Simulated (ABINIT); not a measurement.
# GaP: what the fields show

Input file:

```
ndtset 2

pp_dirpath "./"
pseudos "Ga.hgh, P.hgh"

acell 3*1.0 Angstrom
rprim
     0.0000000000     2.7252500000     2.7252500000
     2.7252500000     0.0000000000     2.7252500000
     2.7252500000     2.7252500000     0.0000000000
ntypat 2
znucl 31 15
natom 2
typat 1 2
xcart
     0.0000000000     0.0000000000     0.0000000000
     4.0878750000     4.0878750000     4.0878750000 Angstrom

ecut 29.0

ixc -208012
usekden 1

occopt 3
tsmear 0.00183747

nstep 100
diemix 0.3
optforces 0
optstress 0

iomode 3
prtwf 0
prteig 0
prtebands 0
prtden1 1
prtkden1 1
prtvha1 1
prtvclmb1 1
prtpot1 1
prtelf1 1

kptopt1 1
ngkpt1 8 8 8
nshiftk1 1
shiftk1 0.0 0.0 0.0
nband1 8
tolvrs1 1.0e-9

iscf2 -2
getden2 1
getkden2 1
nband2 14
nbdbuf2 4
tolwfr2 1.0e-11
kptopt2 -9
ndivsm2 8
prteig2 1
prtvol2 -3
kptbounds2
     0.0000000000     0.0000000000     0.0000000000
     0.5000000000     0.0000000000     0.5000000000
     0.5000000000     0.2500000000     0.7500000000
     0.3750000000     0.3750000000     0.7500000000
     0.0000000000     0.0000000000     0.0000000000
     0.5000000000     0.5000000000     0.5000000000
     0.6250000000     0.2500000000     0.6250000000
     0.5000000000     0.2500000000     0.7500000000
     0.5000000000     0.5000000000     0.5000000000
     0.3750000000     0.3750000000     0.7500000000
```

Launched as:

```sh
abinit run.abi > log 2>&1
```

Below, planes, directions and counts refer to the conventional cell (a = 5.45 Å, b = 5.45 Å, c = 5.45 Å, α = 90.00°, β = 90.00°, γ = 90.00°).

Space group F-43m.

The calculation used Kohn-Sham DFT of a periodic cell, TB-mBJ, HGH LDA (ABINIT 10.8.3).

The density is the valence pseudo-density of a pseudopotential calculation; it isn't the true density close to the nuclei.

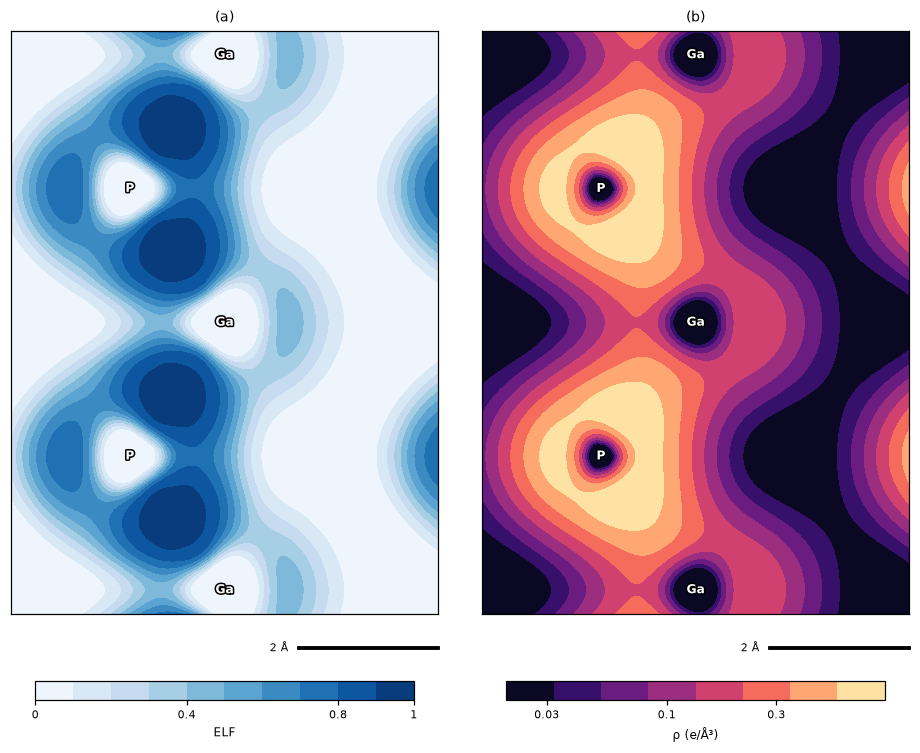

Figure 1. (a) ELF; (b) valence pseudo-density on the (101) plane of the conventional cell.

Question: What do the fields say about this system?

Answer: The plane passes through Ga and P nuclei. Ga–P (2.36 Å): ρ at the midpoint is about 0.59 e/Å³; the ELF peaks at about 0.95 between the atoms (localised, covalent bonding). Between the atoms the lowest density in this plane is 0.01 e/Å³.

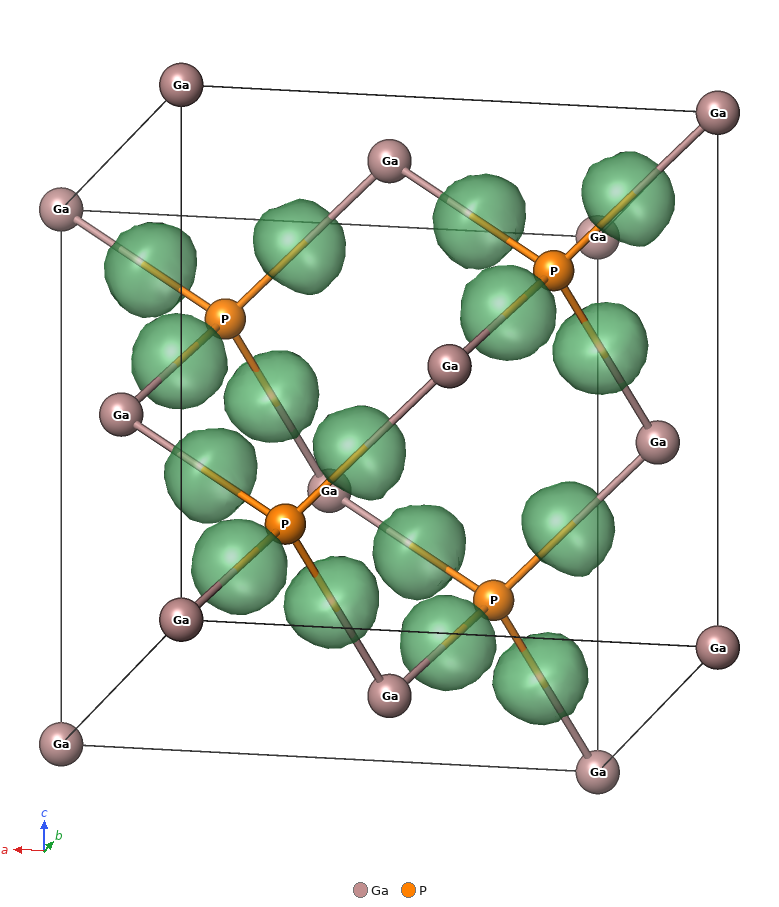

Figure 2. Isosurface of the electron localisation function at 0.9 (green), seen at an oblique angle. Only the valence region is drawn (cores and ρ < 0.01 e/Å³ removed). Sticks mark near contacts.

Question: Where are the electrons localised?

Answer: The surface consists of 16 regions between bonded Ga–P atoms (shared pairs), counted in one cell of 8 atoms. Regions shared between cells count once.

Question: Does the calculation make it a metal, or give it a gap?

Answer: It is gapped, with a Kohn–Sham gap of 2.4 eV on the k-point mesh, an upper bound to the gap of this method.

Time and hardware: the TB-mBJ band structure behind this (2 atoms in its input) needed 2.3 min (wall time) on one thread of Intel Xeon 6975P-C (Granite Rapids). The host was shared with other jobs.
